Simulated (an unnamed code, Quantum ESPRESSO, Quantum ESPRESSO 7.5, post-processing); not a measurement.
# Cd(0001), 4 layers against a metal electrode

How does the Fermi level of Cd(0001), 4 layers move as charge is added against a counter-electrode?

Method: plane-wave DFT, PBE, GBRV ultrasoft pseudopotentials (geometry by the unnamed code with PAW datasets; geometry under PBE), in Quantum ESPRESSO 7.5.

Experimental background.

“Anisotropic work function of elemental crystals” (2019, arxiv:1902.07811) quotes from earlier work for Cd (polycrystalline sample, no single face): work function, loosely compared (polycrystalline sample, no single face) 4.08 eV.

Most raw output is cut from this account.

**1. The structure**

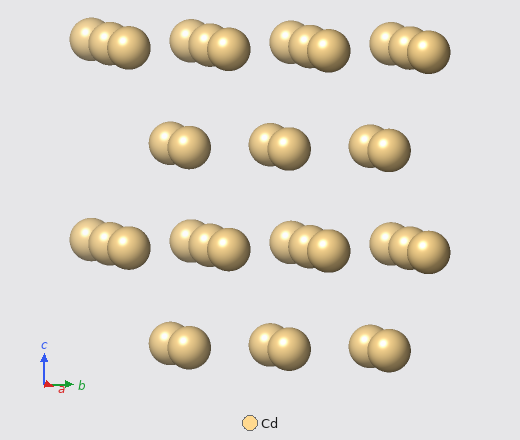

The starting structure, seen from the side, with the c axis up (cadmium orange). 2×3×1 cells are drawn. Some periodic images of atoms are drawn too.

The cell holds 4 atoms: 4 Cd. Its edges and angles: a = 2.980 Å, b = 2.980 Å, c = 23.430 Å, α = 90.0°, β = 90.0°, γ = 60.0°. It derives from Cd. Vacuum lies along c.

**2. Relaxation with the unnamed code**

The geometry comes first, from a plane-wave PAW code, so that the later runs on this slab share one structure.

Input file input.yaml:

```yaml
crystal:
  lattice:
    - [2.98, 0.0, 0.0]
    - [1.49, 2.5807557033, 0.0]
    - [0.0, 0.0, 23.43042]
  atoms:
    - { symbol: Cd, position: [0.6666666667, 0.6666666667, 0.3200966948] }
    - { symbol: Cd, position: [0.0, 0.0, 0.4400322316] }
    - { symbol: Cd, position: [0.6666666667, 0.6666666667, 0.5599677684] }
    - { symbol: Cd, position: [0.0, 0.0, 0.6799033052] }
kpoints:
  mp_grid: { grid: [12, 12, 1] }
hamiltonian:
  xc: pbe
scf:
  occupations: { method: fermi_dirac, width: 0.1 }
  convergence: { dr2_threshold: 1.0e-08 }
efield:
  axis: 3
  dipole_correction: true
  ramp_position: 0.97
  ramp_width: 0.04
relax:
  f_tol: 0.01
  constraints: [{ sites: [0, 1] }]
output:
  write_potential: true
  write_density: true
  volumetric_format: npy
```

Started as:

```sh
$ dft run input.yaml --threads 4 --pin off --max-ram 8192MiB --backend cpu --events-out ev --progress --plain --runs-dir out
```

The job ended after 8.9 s (4 threads of Arm Neoverse V2, shared host; peak memory 0.5 GiB).

Relaxation path:

| step | energy less that of the first step (eV) | largest force component (eV/Å) |
| --- | --- | --- |
| 1 | 0.0000 | 0.0997 |
| 2 | -0.0090 | 0.0061 |
| 3 | -0.0091 | 0.0006 |

Forces are held to the 6 operations that the run works with; a distortion that breaks them can't arise in this run.

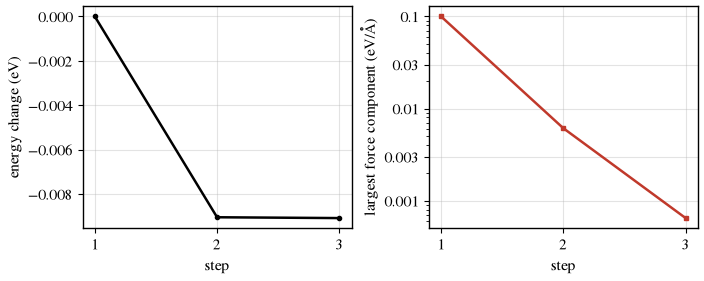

Energy and largest force along the relaxation.

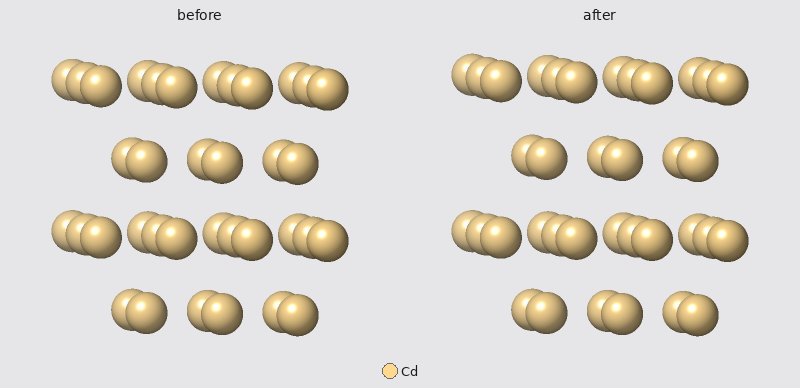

The structure before and after the relaxation, drawn at the same scale.

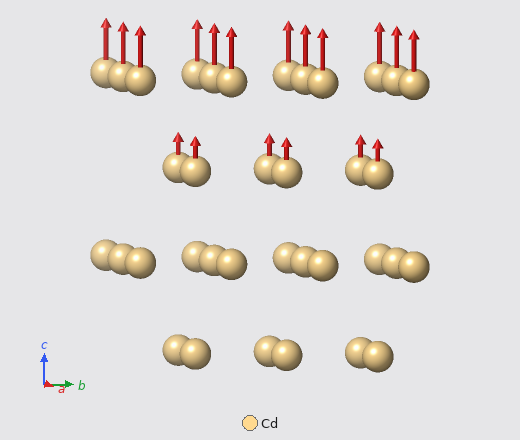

Displacements in the relaxation, exaggerated; the longest in the cell stands for 0.19 Å. 2×3×1 cells are drawn. Some periodic images of atoms are drawn too.

The atoms that moved most (Å):

| atom | dx | dy | dz | length |
| --- | --- | --- | --- | --- |
| Cd4 | 0.000 | 0.000 | 0.188 | 0.188 |
| Cd3 | 0.000 | 0.000 | 0.102 | 0.102 |

The relaxation lowers the energy by 2 meV an atom. Held were the atoms numbered 1 and 2; the forces quoted are those on the free ones.

Read from the output:

| Quantity | Value |
| --- | --- |
| free energy | -33017.6406 eV |
| energy at zero smearing | -33017.6269 eV |
| smearing term TS | 0.02740 eV |
| Fermi energy | 5.147 eV |
| symmetry operations | 6 |
| work function of the upper face | 3.683 eV |
| work function of the lower face | 3.725 eV |
| dipole along the normal | 0.001791 e·Å |

**3. Ground state: charge -0.0231 e**

ESM with bc3 puts vacuum below and a metal electrode at the cell's upper end, z = c/2, which holds the counter charge and sets the zero of potential. tot_charge counts missing electrons, so a negative value adds electrons. The energies and forces that the log prints for charged cells are not used here.

Level of this step: plane-wave DFT, PBE, GBRV ultrasoft pseudopotentials (Quantum ESPRESSO 7.5).

Input file q0.in:

```
&control
  prefix = 'q0'
  outdir = './out'
  pseudo_dir = './pseudo'
  calculation = 'scf'
  tprnfor = .true.
/
&system
  ibrav = 0
  nat = 4
  ntyp = 1
  ecutwfc = 40
  ecutrho = 200
  occupations = 'smearing'
  smearing = 'mv'
  degauss = 0.02
  assume_isolated = 'esm'
  esm_bc = 'bc3'
  tot_charge = -0.0231
/
&electrons
  conv_thr = 1e-08
  mixing_beta = 0.4
  electron_maxstep = 120
  mixing_mode = 'local-TF'
/
ATOMIC_SPECIES
  Cd  112.4140  cd_pbe_v1.uspp.F.UPF
CELL_PARAMETERS angstrom
  2.98000000001292 0.00000000000000 0.00000000000000
  1.49000000000646 2.58075570328881 0.00000000000000
  0.00000000000000 0.00000000000000 23.43042000000000
ATOMIC_POSITIONS crystal
  Cd  0.666666666667 0.666666666667 -0.119897299412
  Cd  0.000000000000 0.000000000000 0.000038237388
  Cd  0.666666666667 0.666666666667 0.124319361940
  Cd  -0.000000000000 0.000000000000 0.247935977336
K_POINTS automatic
  12 12 1 0 0 0
```

Started as:

```sh
$ OMP_NUM_THREADS=1 mpirun -n 4 pw.x -nk 4 -in q0.in > q0.out
```

Read from the output:

* Fermi energy: -1.410 eV
* vacuum line at the lower end of the cell, over the Fermi level: 3.707 eV
* slope of the potential above: -0.5418 eV/Å
* vacuum line at the upper end of the cell, over the Fermi level: 1.411 eV

The potential energy, planar mean oscillates, so the rows of the table below give means over windows of 2.92 Å about each position, cut where the curve ends. Its maxima inside the range that stand out by 2 % of the span (Å: eV): -1.4: 1.10, 1.4: 1.42, 4.3: 1.42, 8.1: 3.15. Its minima: -2.8: -14.1, 0.0: -14.2, 2.9: -14.1, 5.9: -14.0.

Electrostatic potential energy of an electron; zero at the Fermi level. Table of potential energy, planar mean by z; means over each step:

| z (Å) | potential energy, planar mean (eV) |
| --- | --- |
| -10.26 | 3.71 |
| -7.34 | 3.70 |
| -4.42 | -0.0743 |
| -1.50 | -6.24 |
| 1.42 | -5.68 |
| 4.34 | -5.72 |
| 7.26 | -1.23 |
| 10.18 | 2.25 |

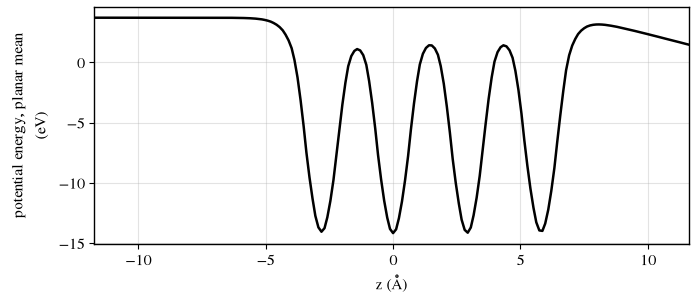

Potential energy, planar mean, plotted against z.

The run needed 30 iterations to bring the estimated error under 1e-08 Ry.

Inside the slab this potential holds the local part of the pseudopotentials, which can be repulsive at the nuclei; only its value in the vacuum has a meaning of its own.

Gauss's law asks for a slope of 180.95 q/A = -0.544 eV/Å in the gap; the run gives -0.542.

**4. SCF with pw.x: charge -0.0115 e**

The charge is stepped; where the run before has converged, its density is the start.

q1.in is the input of step 3 with these lines changed:

```diff
@@ -1,3 +1,3 @@
 &control
-  prefix = 'q0'
+  prefix = 'q1'
   outdir = './out'
@@ -18,3 +18,3 @@
   esm_bc = 'bc3'
-  tot_charge = -0.0231
+  tot_charge = -0.0115
 /
@@ -25,2 +25,3 @@
   mixing_mode = 'local-TF'
+  startingpot = 'file'
 /
```

Started as:

```sh
$ cp -r out/q0.save out/q1.save
$ OMP_NUM_THREADS=1 mpirun -n 4 pw.x -nk 4 -in q1.in > q1.out
```

Numbers from this step:

- Fermi energy: -2.533 eV
- vacuum line at the lower end of the cell, over the Fermi level: 3.712 eV
- slope of the potential above: -0.2698 eV/Å
- vacuum line at the upper end of the cell, over the Fermi level: 2.534 eV

The electrode's potential over the Fermi level goes from 1.411 to 2.534 eV, the far face's from 3.707 to 3.712 eV.

**5. Ground state**

q2.in is the input of step 4 with these lines changed:

```diff
@@ -1,3 +1,3 @@
 &control
-  prefix = 'q1'
+  prefix = 'q2'
   outdir = './out'
@@ -18,3 +18,3 @@
   esm_bc = 'bc3'
-  tot_charge = -0.0115
+  tot_charge = 0.0
 /
```

Started as:

```sh
$ cp -r out/q1.save out/q2.save
$ OMP_NUM_THREADS=1 mpirun -n 4 pw.x -nk 4 -in q2.in > q2.out
```

Numbers from this step:

| Quantity | Value |
| --- | --- |
| Fermi energy | -3.680 eV |
| vacuum line at the lower end of the cell, over the Fermi level | 3.723 eV |
| slope of the potential above | 2.92e-4 eV/Å |
| vacuum line at the upper end of the cell, over the Fermi level | 3.681 eV |

The run needed 21 iterations to bring the estimated error under 1e-08 Ry.

The electrode's potential over the Fermi level goes from 2.534 to 3.681 eV, the far face's from 3.712 to 3.723 eV.

**6. SCF with pw.x: charge 0.0115 e**

q3.in is the input of step 5 with these lines changed:

```diff
@@ -1,3 +1,3 @@
 &control
-  prefix = 'q2'
+  prefix = 'q3'
   outdir = './out'
@@ -18,3 +18,3 @@
   esm_bc = 'bc3'
-  tot_charge = 0.0
+  tot_charge = 0.0115
 /
```

Started as:

```sh
$ cp -r out/q2.save out/q3.save
$ OMP_NUM_THREADS=1 mpirun -n 4 pw.x -nk 4 -in q3.in > q3.out
```

Read from the output:

- Fermi energy: -4.849 eV
- vacuum line at the lower end of the cell, over the Fermi level: 3.737 eV
- slope of the potential above: 0.2705 eV/Å
- vacuum line at the upper end of the cell, over the Fermi level: 4.849 eV

The electrode's potential over the Fermi level goes from 3.681 to 4.849 eV, the far face's from 3.723 to 3.737 eV.

**7. Self-consistent run: charge 0.0231 e**

q4.in is the input of step 6 with these lines changed:

```diff
@@ -1,3 +1,3 @@
 &control
-  prefix = 'q3'
+  prefix = 'q4'
   outdir = './out'
@@ -18,3 +18,3 @@
   esm_bc = 'bc3'
-  tot_charge = 0.0115
+  tot_charge = 0.0231
 /
```

Started as:

```sh
$ cp -r out/q3.save out/q4.save
$ OMP_NUM_THREADS=1 mpirun -n 4 pw.x -nk 4 -in q4.in > q4.out
```

Numbers from this step:

```
Fermi energy                                                   : -6.047 eV
vacuum line at the lower end of the cell, over the Fermi level : 3.741 eV
slope of the potential above                                   : 0.5430 eV/Å
vacuum line at the upper end of the cell, over the Fermi level : 6.047 eV
```

The electrode's potential over the Fermi level goes from 4.849 to 6.047 eV, the far face's from 3.737 to 3.741 eV.

**8. Ground state: charge 0.0461 e**

q5.in is the input of step 7 with these lines changed:

```diff
@@ -1,3 +1,3 @@
 &control
-  prefix = 'q4'
+  prefix = 'q5'
   outdir = './out'
@@ -18,3 +18,3 @@
   esm_bc = 'bc3'
-  tot_charge = 0.0231
+  tot_charge = 0.0461
 /
```

Started as:

```sh
$ cp -r out/q4.save out/q5.save
$ OMP_NUM_THREADS=1 mpirun -n 4 pw.x -nk 4 -in q5.in > q5.out
```

Numbers from this step:

```
Fermi energy                                                   : -8.464 eV
vacuum line at the lower end of the cell, over the Fermi level : 3.759 eV
slope of the potential above                                   : 1.084 eV/Å
vacuum line at the upper end of the cell, over the Fermi level : 8.463 eV
```

The electrode's potential over the Fermi level goes from 6.047 to 8.463 eV, the far face's from 3.741 to 3.759 eV.

Gauss's law asks for a slope of 180.95 q/A = 1.085 eV/Å in the gap; the run gives 1.084.

Each curve counts from the Fermi level of its own run.

The potential energy (potential at -0.0231 e) oscillates, so the rows of the table below give means over windows of 2.92 Å about each position, cut where the curve ends. Its maxima inside the range that stand out by 2 % of the span (Å: eV): -1.4: 1.10, 1.4: 1.42, 4.3: 1.42, 8.1: 3.15. Its minima: -2.8: -14.1, 0.0: -14.2, 2.9: -14.1, 5.9: -14.0.

The runs together. Potential energy against z; means over each step:

| z (Å) | potential at -0.0231 e (eV) | potential at -0.0115 e (eV) | potential at 0 e (eV) | potential at 0.0115 e (eV) | potential at 0.0231 e (eV) | potential at 0.0461 e (eV) |
| --- | --- | --- | --- | --- | --- | --- |
| -10.26 | 3.71 | 3.71 | 3.72 | 3.74 | 3.74 | 3.76 |
| -7.34 | 3.70 | 3.71 | 3.72 | 3.73 | 3.74 | 3.76 |
| -4.42 | -0.0743 | -0.0694 | -0.0607 | -0.0493 | -0.0478 | -0.0348 |
| -1.50 | -6.24 | -6.24 | -6.23 | -6.22 | -6.22 | -6.22 |
| 1.42 | -5.68 | -5.67 | -5.67 | -5.66 | -5.66 | -5.65 |
| 4.34 | -5.72 | -5.71 | -5.70 | -5.69 | -5.68 | -5.66 |
| 7.26 | -1.23 | -1.13 | -1.03 | -0.924 | -0.807 | -0.556 |
| 10.18 | 2.25 | 2.95 | 3.68 | 4.42 | 5.20 | 6.77 |

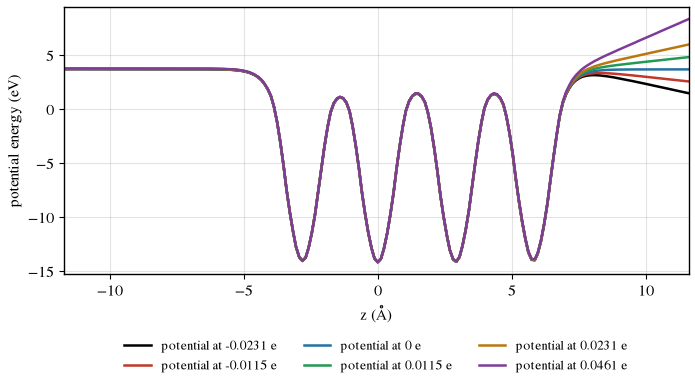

Potential energy, plotted against z.

**9. Potential against charge, and the capacitance**

Numbers from this step:

| Quantity | Value |
| --- | --- |
| mean capacitance (straight-line fit) | 2.041 μF/cm² |
| effective gap ε₀/C | 4.337 Å |

Electrode's potential less the Fermi level against charge of the slab:

| charge of the slab (1e13 e/cm²) | electrode's potential less the Fermi level (eV) |
| --- | --- |
| -3.00 | 1.41 |
| -1.50 | 2.53 |
| 0.00 | 3.68 |
| 1.50 | 4.85 |
| 3.00 | 6.05 |
| 5.99 | 8.46 |

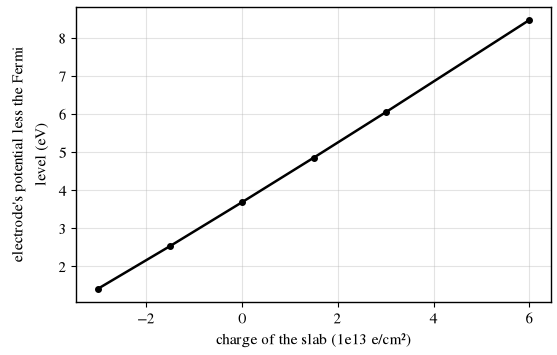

Electrode's potential less the Fermi level, plotted against charge of the slab.

The differential capacitance by charge of the slab:

| charge of the slab (1e13 e/cm²) | differential capacitance (μF/cm²) |
| --- | --- |
| -2.25 | 2.15 |
| -0.75 | 2.09 |
| 0.75 | 2.05 |
| 2.25 | 2.02 |
| 4.50 | 1.98 |

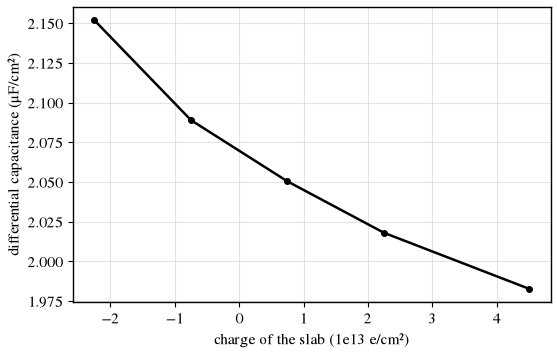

Differential capacitance against charge of the slab.

**10. Self-consistent run: constant Fermi level -4.0 eV**

GC-SCF turns the question round: the Fermi level is set (gcscf_mu, against the electrode) and the charge is found.

mu0.in is the input of step 8 with these lines changed:

```diff
@@ -1,3 +1,3 @@
 &control
-  prefix = 'q5'
+  prefix = 'mu0'
   outdir = './out'
@@ -18,10 +18,14 @@
   esm_bc = 'bc3'
-  tot_charge = 0.0461
+  lgcscf = .true.
+  gcscf_mu = -4.0
+  gcscf_conv_thr = 0.001
 /
 &electrons
-  conv_thr = 1e-08
-  mixing_beta = 0.4
-  electron_maxstep = 120
-  mixing_mode = 'local-TF'
-  startingpot = 'file'
+  conv_thr = 1e-09
+  mixing_beta = 0.2
+  electron_maxstep = 160
+  mixing_mode = 'TF'
+  diagonalization = 'rmm-davidson'
+  diago_rmm_conv = .false.
+  diago_full_acc = .true.
 /
```

Started as:

```sh
$ OMP_NUM_THREADS=1 mpirun -n 4 pw.x -nk 4 -in mu0.in > mu0.out
```

This step gave:

* Fermi energy: -4.000 eV
* charge found by GC-SCF: 0.003181 e
* vacuum line at the lower end of the cell, over the Fermi level: 3.718 eV
* slope of the potential above: 0.07501 eV/Å
* vacuum line at the upper end of the cell, over the Fermi level: 4.000 eV

The potential energy, planar mean oscillates, so the rows of the table below give means over windows of 2 Å about each position, cut where the curve ends. Its maxima inside the range that stand out by 2 % of the span (Å: eV): -1.4: 1.12, 1.4: 1.43, 4.3: 1.43. Its minima: -2.8: -14.1, 0.0: -14.2, 2.9: -14.1, 5.9: -14.0.

Electrostatic potential energy of an electron; zero at the Fermi level. Potential energy, planar mean against z; means over each step:

| z (Å) | potential energy, planar mean (eV) |
| --- | --- |
| -10 | 3.72 |
| -8 | 3.72 |
| -6 | 3.68 |
| -4 | -1.43 |
| -2 | -5.39 |
| 0 | -8.55 |
| 2 | -4.54 |
| 4 | -3.51 |
| 6 | -8.17 |
| 8 | 3.25 |
| 10 | 3.87 |

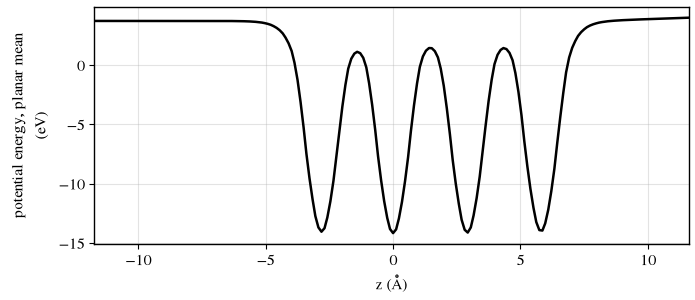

Potential energy, planar mean against z.

Gauss's law asks for a slope of 180.95 q/A = 0.075 eV/Å in the gap; the run gives 0.075.

**11. Ground state: constant Fermi level -6.0 eV**

mu1.in is the input of step 10 with these lines changed:

```diff
@@ -1,3 +1,3 @@
 &control
-  prefix = 'mu0'
+  prefix = 'mu1'
   outdir = './out'
@@ -19,3 +19,3 @@
   lgcscf = .true.
-  gcscf_mu = -4.0
+  gcscf_mu = -6.0
   gcscf_conv_thr = 0.001
```

Started as:

```sh
$ OMP_NUM_THREADS=1 mpirun -n 4 pw.x -nk 4 -in mu1.in > mu1.out
```

Numbers from this step:

* Fermi energy: -6.001 eV
* charge found by GC-SCF: 0.02265 e
* vacuum line at the lower end of the cell, over the Fermi level: 3.741 eV
* slope of the potential above: 0.5324 eV/Å
* vacuum line at the upper end of the cell, over the Fermi level: 6.000 eV

Gauss's law asks for a slope of 180.95 q/A = 0.533 eV/Å in the gap; the run gives 0.532.

(Part 1 of 2 ends here.)

[Logs are printed without paths, hosts, clocks, repeated set-up lines and the standing remarks that a program may print on its own settings, such as how far it seeks lower states.]

[Hosts, paths, dates, database ids (printed as entryN), source tags and the programs' standing remarks are cut or masked in the printed files.]

[Maps of the electrostatic potential energy from the unnamed code leave out the sawtooth potential of an applied field or a dipole correction, so their vacuum need not be flat; planar profiles and work functions include it.]
